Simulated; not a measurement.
# WS2 sheet: optical absorption, part 2 of 2

Aim: how much light one layer of WS2 absorbs, and at which energies.

DFT, PBE, plane-wave PAW, default files, scalar-relativistic, independent-particle optical response without local fields.

So far: The starting structure; Relaxation.

### 3. Ground state and bands

The self-consistent density comes first; it also tells whether there is a gap, which decides the occupations and the need for a Drude term.

This step: DFT, PBE, plane-wave PAW, default files, scalar-relativistic, ground state.

The cell differs from the one that the last finished run ended in (c 30.050 → 18.140 Å).

File input.yaml:

```yaml
crystal:
  lattice:
    - [3.1873855034, 0.0, 0.0]
    - [-1.5936927517, 2.7603568176, 0.0]
    - [0.0, 0.0, 18.14]
  atoms:
    - { symbol: W, position: [0.0, 0.0, 0.5] }
    - { symbol: S, position: [0.3333333333, 0.6666666667, 0.4133872889] }
    - { symbol: S, position: [0.3333333333, 0.6666666667, 0.5866127111] }
kpoints:
  mp_grid: { grid: [10, 10, 1] }
  band_path:
    path:
      - [0.0, 0.0, 0.0]
      - [0.5, 0.0, 0.0]
      - [0.33333333, 0.33333333, 0.0]
      - [0.0, 0.0, 0.0]
    npoints: 20
scf:
  occupations: { method: fermi_dirac, width: 0.05 }
  n_extra_bands: 7
hamiltonian:
  xc: pbe
  pseudopotentials: { kind: paw }
output:
  forces: true
  stress: true
  populations: true
  write_bands: true
  write_density: true
  write_potential: true
  elf: true
  volumetric_format: npy
```

Run with:

```bash
> dft run input.yaml --threads 4 --pin off --max-ram 8192MiB --backend cpu --events-out ev --progress --plain --runs-dir out
```

Numbers of over 12 decimals in the logs are rounded to 6 here.

What it wrote:

```text
[...]
Crystal: 3 atoms, lattice volume = 159.602 Å³
Basis set: ecut = 420 eV, 3145 PW (Γ), exchange–correlation on 48×48×250 points (8 copies of the dense FFT grid, shifted against one another)
Bands: 20, of which v1, the nominal top of the filled ones, is band 13 counted from 1 (12 counted from 0)
Symmetry: 12 space group operations
[...]
k-points: 14 of 100 (time reversal used)
[...]
SCF iter   1: F=—  HF=-12191.430535 eV  |F-HF|=—  |Δ(HF+E_count)|=         —  Δρ=3.28e-3  dr2=1.88e-2  ethr=1.77e-3  ⟨swp⟩=8.7  Hψ=1896  notcnv=0  defer=1
[...]
SCF iter   8: F=-12191.437062 eV  HF=-12191.437062 eV  |F-HF|=3.02e-9  |Δ(HF+E_count)|=   1.80e-8  Δρ=4.58e-7  dr2=3.97e-10  ethr=1.15e-11  ⟨swp⟩=9.1  Hψ=1849  notcnv=0
SCF 1 converged in 8 iterations: F = -12191.437062 eV  dr2 = 3.97e-10
[...]
NSCF: frozen V_eff on 61 k-points
WARN: The output density's exchange-correlation potential varies sharply where the density is thin. Do not read a vacuum level from v_tot or v_xc, or from such a field of the output density. On a cell that repeats whose density bears no net charge and no dipole along the vacuum's axis use v_es (v_loc + v_h of the components); under efield.dipole_correction with no amplitude use v_es + v_field, which holds any externa [...]
SCF converged after 8 iterations
an eigenvalue changed by more than its tolerance at an iteration that met the thresholds in force, so the SCF went on 1 time: the last check found none over its tolerance
Free energy (F): -12191.437062 eV
[...]
Internal energy: -12191.437062 eV  (E = F + TS)
E sigma→0 (E₀):  -12191.437062 eV
Fermi energy:    0.845300 eV
[...]
--- Forces (eV/Å), atoms counted from 1 ---
  atom   1  W      0.00000000    -0.00000000     0.00000000
  atom   2  S      0.00000000     0.00000000    -0.00003529
  atom   3  S      0.00000000     0.00000000     0.00003529
  max |Σ_I F_I| component: 1.39e-17 eV/Å
--- Stress (GPa, compression-positive) ---
        0.001117       0.000000      -0.000000
        0.000000       0.001117      -0.000000
       -0.000000      -0.000000      -0.000038
  P = ⅓ Tr σ = 0.0007 GPa (0.007 kbar)
--- Band table (eV; the first three rows and the last of 14) ---
  k-point 0: bands = [... 9 lower, -2.2071, -1.7254, -1.7254, -0.1479, 2.7634, 2.7634, 2.9122, 2.9122, ... 3 higher]
  k-point 1: bands = [... 9 lower, -2.7311, -1.9743, -1.4909, -0.2378, 2.5469, 2.6431, 2.7720, 3.0587, ... 3 higher]
  k-point 2: bands = [... 9 lower, -2.5069, -2.3724, -1.5885, -0.6513, 2.1791, 2.5107, 2.7861, 3.6727, ... 3 higher]
  k-point 13: bands = [... 9 lower, -3.9198, -3.4097, -2.3754, -0.2617, 1.8948, 3.2682, 3.7381, 5.2739, ... 3 higher]
--- Löwdin populations: 3 sites ---
  site symbol       q [e]
     0      W     13.5218
     1      S      6.1198
     2      S      6.1198
  spilling = 0.009180 (of n_electrons = 26.000000)
```

It took 2.9 s on 4 threads of Arm Neoverse V2, shared host; peak memory 0.43 GiB; 11 s of CPU time.

In the SCF lines HF is the Harris–Foulkes energy and dr2 the Hartree energy of the density residual, in eV; the loop may stop once dr2 is under the threshold and the program's other checks hold. Hψ counts applications of the Hamiltonian.

Numbers from this step:

- free energy: -12191.4371 eV
- Fermi energy: 0.8453 eV
- gap by band count: 2.043 eV
- electrons: 26
- symmetry operations: 12
- gap on the k-mesh: 2.043 eV
- gap on the path: 1.810 eV
- least direct gap on the path: 1.810 eV

There is a gap, 1.81 eV on the path, so no carriers' term is needed.

The electronic bands at the labelled points (eV, zero at the Fermi level; v1 is the highest filled band, c1 the lowest empty one):

| point | v4 | v3 | v2 | v1 | c1 | c2 | c3 | c4 |
| --- | --- | --- | --- | --- | --- | --- | --- | --- |
| Γ | -3.05 | -2.57 | -2.57 | -0.99 | 1.92 | 1.92 | 2.07 | 2.07 |
| M | -4.35 | -3.07 | -2.23 | -1.87 | 1.88 | 2.32 | 3.07 | 3.74 |
| K | -4.83 | -4.18 | -3.32 | -0.96 | 0.85 | 2.38 | 3.06 | 4.53 |
| Γ | -3.05 | -2.57 | -2.57 | -0.99 | 1.92 | 1.92 | 2.07 | 2.07 |

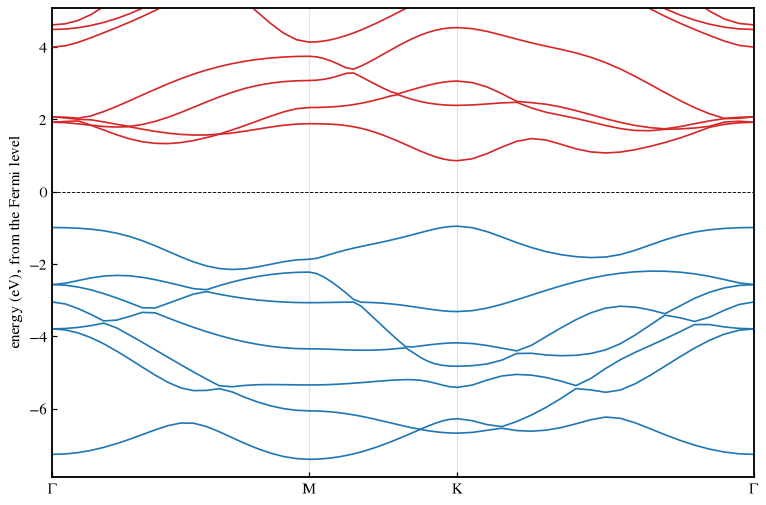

Electronic bands along the path; lines of filled and empty bands in two colours.

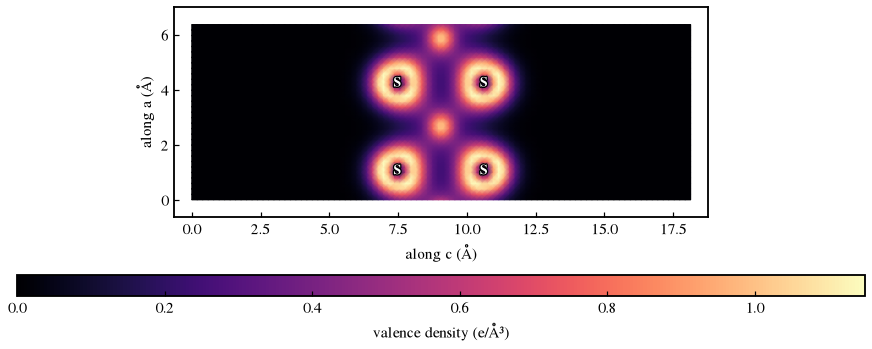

Valence density in the ca plane at fractional y = 0.667, with atoms of S within 0.2 Å of it. It is the smooth field of the valence electrons, not physical close to the nuclei.

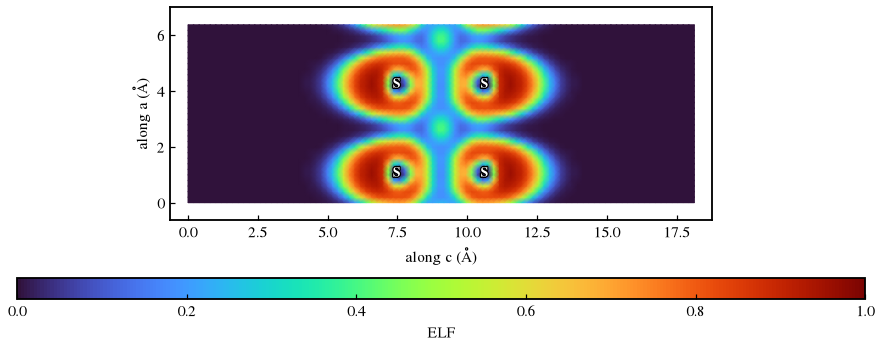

ELF in the ca plane at fractional y = 0.667, with atoms of S within 0.2 Å of it. It is the smooth field of the valence electrons, not physical close to the nuclei.

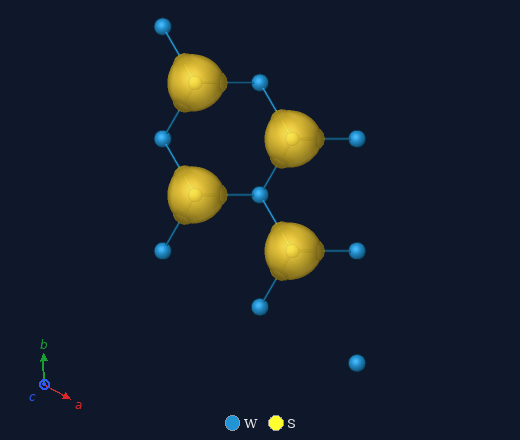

Surface of ELF = 0.85. 2×2×1 cells are drawn. Bonds to atoms that aren't drawn are left out.

### 4. Spectrum

The spectrum is a sum over vertical transitions between filled and empty bands at the fixed density, so many empty bands are needed.

This step: DFT, PBE, plane-wave PAW, default files, scalar-relativistic, independent-particle optical response without local fields.

input.yaml, the sections that differ from step 3:

```yaml
kpoints:
  mp_grid: { grid: [10, 10, 1] }
scf:
  occupations: { method: fixed }
output:
  optics:
    e_range: [0, 20]
    de: 0.05
    sigma: 0.1
    nscf_kmesh: { grid: [18, 18, 1] }
    bands: { spectra_wanted_up_to: 20 }
# crystal, hamiltonian: as in step 3
```

What it wrote:

```text
[...]
Crystal: 3 atoms, lattice volume = 159.602 Å³
Basis set: ecut = 420 eV, 3145 PW (Γ)
Bands: 17, of which v1, the nominal top of the filled ones, is band 13 counted from 1 (12 counted from 0)
Symmetry: 12 space group operations
[...]
k-points: 14 of 100 (time reversal used)
[...]
SCF iter   1: F=—  HF=-12191.431204 eV  |F-HF|=—  |Δ(HF+E_count)|=         —  Δρ=3.30e-3  dr2=2.13e-2  ethr=1.77e-3  ⟨swp⟩=6.2  Hψ=1264  notcnv=0  defer=22
[...]
SCF iter   9: F=-12191.437262 eV  HF=-12191.437262 eV  |F-HF|=7.28e-12  |Δ(HF+E_count)|=  2.84e-10  Δρ=5.94e-8  dr2=6.83e-12  ethr=1.00e-12  ⟨swp⟩=6.0  Hψ=1370  notcnv=0
SCF 1 converged in 9 iterations: F = -12191.437262 eV  dr2 = 6.83e-12
[...]
output.optics: what the bands over the 67 summed would add to eps1, eps2 and the energy-loss function is held between a lower and an upper bound (7 Lanczos steps). eps1, eps2 and their loss function (loss_summed_bands) are given on every row as the summed bands alone make them. Along an axis, on a row where the two bounds hold the loss function to about 1 % of the greater of itself and 0.5 % of |1/eps|, its cell (loss_completed) is given, with the completed eps1 and eps2 that it is formed of (a cell that is left empty reads nan in the table and null in the record). The two bounds hold it so along every axis on all 401 rows up to 20.000 eV. [rest of the remark cut]
SCF converged after 9 iterations
Free energy (F): -12191.437262 eV
[...]
Internal energy: -12191.437262 eV  (E = F + TS)
E sigma→0 (E₀):  -12191.437262 eV
Fermi energy:    -0.147917 eV
[...]
--- Band table (eV; the first three rows and the last of 14) ---
  k-point 0: bands = [... 9 lower, -2.2071, -1.7254, -1.7254, -0.1479, 2.7634, 2.7634, 2.9122, 2.9122]
  k-point 1: bands = [... 9 lower, -2.7311, -1.9743, -1.4909, -0.2378, 2.5469, 2.6431, 2.7720, 3.0587]
  k-point 2: bands = [... 9 lower, -2.5069, -2.3724, -1.5885, -0.6513, 2.1791, 2.5107, 2.7861, 3.6727]
  k-point 13: bands = [... 9 lower, -3.9198, -3.4097, -2.3754, -0.2617, 1.8948, 3.2682, 3.7381, 5.2739]
```

Wall time 28 s (4 threads); peak memory 1 GiB; 1.8 min of CPU time.

This step gave:

```
static polarisability along x                         : 6.591 Å
onset (0.5 % absorbance, or the direct gap if higher) : 1.810 eV
strongest absorbance peak                             : 3.046 eV
peak absorbance                                       : 25.13 %
least direct gap on the mesh                          : 1.810 eV
bands summed                                          : 67
spectra valid up to                                   : 26.83 eV
program's estimate of the k-sum error in Im epsilon   : 0.08 %
electrons in the f-sum                                : 21.86
```

The absorbance of the free sheet, E ∥ x or y has structure finer than the step of the table below, so its rows give means over 1 eV, whole bins alone (the curve runs from 0 to 20 eV). Peaks (eV: height): 3.0: 25.1, 4.2: 19.2, 5.7: 17.9, 6.6: 18.7, 7.3: 17.1, 10.2: 14.6, 11.2: 16.6.

Absorbance of the free sheet, E ∥ x or y against photon energy; means over each step:

| photon energy (eV) | absorbance of the free sheet, E ∥ x or y (%) |
| --- | --- |
| 1 | 0 |
| 2 | 2.92 |
| 3 | 16.3 |
| 4 | 14.1 |
| 5 | 16.1 |
| 6 | 15.0 |
| 7 | 15.6 |
| 8 | 9.86 |
| 9 | 9.75 |
| 10 | 12.2 |
| 11 | 13.4 |
| 12 | 11.3 |
| 13 | 10.3 |
| 14 | 8.18 |
| 15 | 6.56 |
| 16 | 5.98 |
| 17 | 3.96 |
| 18 | 3.28 |
| 19 | 2.06 |

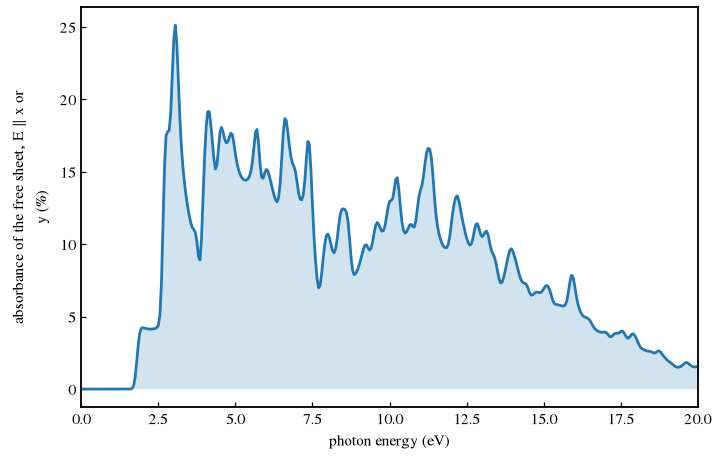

Absorbance of the free sheet, E ∥ x or y against photon energy.

The Im polarisability per area, E ∥ x or y has structure finer than the step of the table below, so its rows give means over 2 eV, whole bins alone (the curve runs from 0 to 20 eV). Peaks (eV: height): 3.0: 17.8, 4.1: 9.22.

Im polarisability per area, E ∥ x or y against photon energy; means over each step:

| photon energy (eV) | Im polarisability per area, E ∥ x or y (Å) |
| --- | --- |
| 2 | 3.67 |
| 4 | 7.79 |
| 6 | 4.84 |
| 8 | 2.51 |
| 10 | 2.04 |
| 12 | 1.84 |
| 14 | 1.02 |
| 16 | 0.595 |
| 18 | 0.291 |

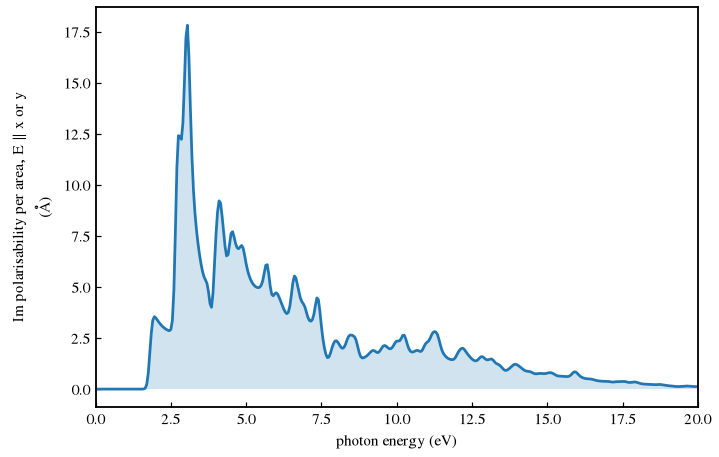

Im polarisability per area, E ∥ x or y against photon energy.

The Re polarisability per area, E ∥ x or y by photon energy:

| photon energy (eV) | Re polarisability per area, E ∥ x or y (Å) |
| --- | --- |
| 0 | 6.59 |
| 1 | 7.23 |
| 2 | 9.44 |
| 3 | 7.72 |
| 4 | 5.17 |
| 5 | -0.942 |
| 6 | -0.968 |
| 7 | -2.03 |
| 8 | -1.20 |
| 9 | -0.767 |
| 10 | -0.483 |
| 11 | -0.545 |
| 12 | -0.895 |
| 13 | -1.38 |
| 14 | -1.36 |
| 15 | -1.15 |
| 16 | -1.25 |
| 17 | -1.01 |
| 18 | -0.946 |
| 19 | -0.810 |
| 20 | -0.647 |

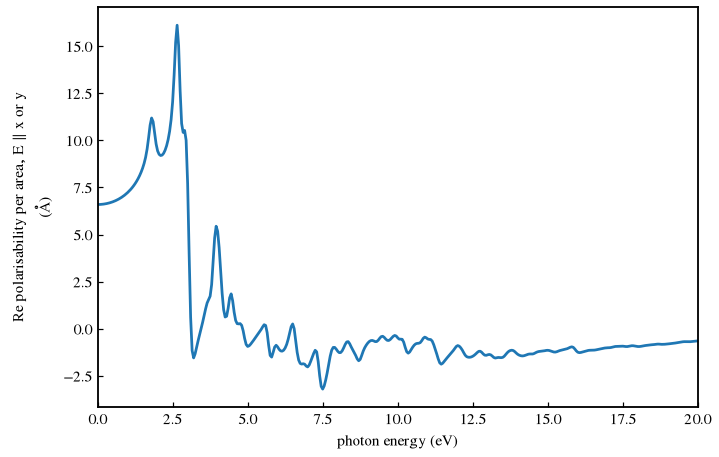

Re polarisability per area, E ∥ x or y against photon energy.

### 5. Static response with local fields

A static field by perturbation theory: the induced potential is included, and the Born charges come with it.

This step: DFT, PBE, plane-wave PAW, default files, scalar-relativistic, static field response by perturbation theory with local fields.

input.yaml, the sections that differ from step 4:

```yaml
crystal:
  lattice:
    - [3.1873855034, 0.0, 0.0]
    - [-1.5936927517, 2.7603568176, 0.0]
    - [0.0, 0.0, 18.14]
  atoms:
    - { symbol: W, position: [0.0, 0.0, 0.5] }
    - { symbol: S, position: [0.3333333333, 0.6666666667, 0.4133872889] }
    - { symbol: S, position: [0.3333333333, 0.6666666667, 0.5866127111] }
  periodic: [true, true, false]
dielectric: {}
# kpoints, scf, hamiltonian: as in step 4
# output: removed
```

What it wrote:

```text
[...]
Warning: crystal.symmetry: narrowed to the stabiliser of the run's FFT grids — unitary ops 12 → 6. A dielectric: run reduces its k-points by its symmetry operations and, unless it solves one direction alone, fills in the field directions that it does not solve by them, which is exact only for operations that map its FFT grids onto themselves: under any other, a row that it fills in would bear another direction's share of the grids' error, or an atom's Born charges a like atom's. Excluded: 6 operations. The run can therefore solve more perturbations, solve them on more k-points, or both, and cost more. [rest of the remark cut]
[...]
Crystal: 3 atoms, lattice volume = 264.694 Å³
Basis set: ecut = 420 eV, 5249 PW (Γ), exchange–correlation on 48×48×432 points (8 copies of the dense FFT grid, shifted against one another)
Bands: 17, of which v1, the nominal top of the filled ones, is band 13 counted from 1 (12 counted from 0)
Symmetry: 12 space group operations
k-points: 31 of 100 (irreducible under 2 space group operations, time reversal used)
[...]
SCF iter   1: F=—  HF=-12191.429919 eV  |F-HF|=—  |Δ(HF+E_count)|=         —  Δρ=2.55e-3  dr2=2.08e-2  ethr=1.77e-3  ⟨swp⟩=8.0  Hψ=3623  notcnv=0  defer=55
[...]
SCF iter   9: F=-12191.437060 eV  HF=-12191.437060 eV  |F-HF|=7.42e-10  |Δ(HF+E_count)|=   6.10e-9  Δρ=7.31e-8  dr2=6.76e-12  ethr=1.00e-12  ⟨swp⟩=12.1  Hψ=3515  notcnv=0
SCF 1 converged in 9 iterations: F = -12191.437060 eV  dr2 = 6.76e-12
[...]
DFPT response loops at Γ: preconditioner auto → none (the input reference at scf.mixing.eps_inf says where Resta's filter doesn't serve); β = 0.50; Broyden in place of MSR1
── the response to a field inside a basis, on 12×12×1 k-points: an SCF that follows is theirs, and a resumed run solves both again ──
Bands: 14, of which v1, the nominal top of the filled ones, is band 13 counted from 1 (12 counted from 0)
k-points: 42
[...]
Eigensolver: Dense (42 Hₖ)
SCF iter   1: F=—  HF=-12191.430524 eV  |F-HF|=—  |Δ(HF+E_count)|=         —  Δρ=8.97e-5  dr2=4.28e-6  ethr=1.00e-1
[...]
SCF iter   4: F=-12191.430527 eV  HF=-12191.430527 eV  |F-HF|=7.35e-10  |Δ(HF+E_count)|=   1.17e-6  Δρ=2.28e-6  dr2=5.80e-9  ethr=4.49e-9
SCF 1 converged in 4 iterations: F = -12191.430527 eV  dr2 = 5.80e-9
[...]
SCF converged after 9 iterations
Free energy (F): -12191.437060 eV
[...]
Internal energy: -12191.437060 eV  (E = F + TS)
E sigma→0 (E₀):  -12191.437060 eV
Fermi energy:    -5.756798 eV
[...]
--- Band table (eV; the first three rows and the last of 31) ---
  k-point 0: bands = [... 9 lower, -7.8160, -7.3342, -7.3342, -5.7568, -2.8455, -2.8455, -2.6966, -2.6966]
  k-point 1: bands = [... 9 lower, -8.3400, -7.5832, -7.0998, -5.8467, -3.0620, -2.9658, -2.8369, -2.5502]
  k-point 2: bands = [... 9 lower, -8.1158, -7.9813, -7.1974, -6.2602, -3.4298, -3.0982, -2.8228, -1.9361]
  k-point 30: bands = [... 9 lower, -9.2186, -8.7991, -7.6507, -6.3156, -3.2545, -2.4557, -2.2136, -0.7507]
--- Dielectric response (ions clamped): 3 representative field directions + reference, inside a basis on a mesh of 144 k-points (Σ response iterations 15) ---
  ε∞ (high-frequency dielectric tensor):
        3.619574     0.000000     0.000000
        0.000000     3.619574     0.000000
        0.000000     0.000000     1.169227
  α∞ (the layer's polarisability for a field applied outside it; Å, Gaussian; ε∞ is over the cell's 30.085 Å):
        6.271412     0.000000     0.000000
        0.000000     6.271412     0.000000
        0.000000     0.000000     0.405140
  Born effective charges Z* (e; rows j = field, columns β = displacement):
    site 0:
        -0.49709   -0.00000   -0.00000
         0.00000   -0.49709    0.00000
         0.00000    0.00000   -0.04865
    site 1:
         0.24854    0.00000    0.00000
        -0.00000    0.24854    0.00000
        -0.00000    0.00000    0.02433
    site 2:
         0.24854    0.00000   -0.00000
        -0.00000    0.24854   -0.00000
         0.00000   -0.00000    0.02433
  Z* charge neutrality: 9.546e-4 e pre-enforcement
  solved inside a basis spanned on kpoints, on 12×12×1 k-points transformed towards the longest dipole: ε∞ is read to err by 1.1e-2, Z* by 1.5e-2 e (field_mesh: kpoints solves on kpoints); Z* is corrected for what the basis lacks
```

Run time: 29 s. Hardware: 4 threads; peak memory 1 GiB.

This step gave:

| Quantity | Value |
| --- | --- |
| static polarisability along x | 6.271 Å |

Polarisability per area with local fields (Å):

```
6.27 0.00 0.00
0.00 6.27 0.00
0.00 0.00 0.41
```

Diagonal elements. Born, by row:

| atom | Z*xx (e) | Z*yy (e) | Z*zz (e) |
| --- | --- | --- | --- |
| W1 | -0.497 | -0.497 | -0.049 |
| S2 | 0.249 | 0.249 | 0.024 |
| S3 | 0.249 | 0.249 | 0.024 |

The principal values of the polarisability per area with local fields are 0.41, 6.27 and 6.27 Å.

### 6. Outcome

```json
{"gap on the path": "1.81 eV", "least direct gap on the path": "1.81 eV", "static polarisability along x": "6.59 Å", "onset (0.5 % absorbance, or the direct gap if higher)": "1.81 eV", "strongest absorbance peak": "3.05 eV", "peak absorbance": "25.1 %", "static polarisability along x (static response with local fields)": "6.27 Å"}
```

What this shows: At this level (PBE, independent particles) the WS2 sheet has a static in-plane polarisability of 6.59 Å (6.27 Å with local fields) and absorbs 4.1 % of green light at normal incidence. The gap on the path is direct, 1.81 eV. Lines 0.1 eV wide carry a tail of absorption under the direct gap, past the threshold already at 1.72 eV. In the base run the highest peak of the absorbance is 25.1 % of normally incident light, at 3.05 eV (E ∥ x, up to 20 eV). With local fields and the functional's kernel the static response is 6.27 against 6.59 for independent particles (-5 %). In the base spectrum excitons and phonon-assisted transitions are missing, and so are local fields; PBE gaps are as a rule too small, which pulls the onset down and the polarisability up. In the base run ε includes the program's bounded estimate of what the bands above those summed add. Spin-orbit coupling is left out although heavy atoms are present. In the base run the cell is 18.1 Å high, and the in-plane polarisability is (ε − 1) times that height over 4π; a run in another cell uses its own height.

[Logs are printed without paths, hosts, clocks, repeated set-up lines and the standing remarks that a program may print on its own settings, such as how far it seeks lower states.]

[Hosts, paths, dates, database ids (printed as entryN), source tags and the programs' standing remarks are cut or masked in the printed files.]
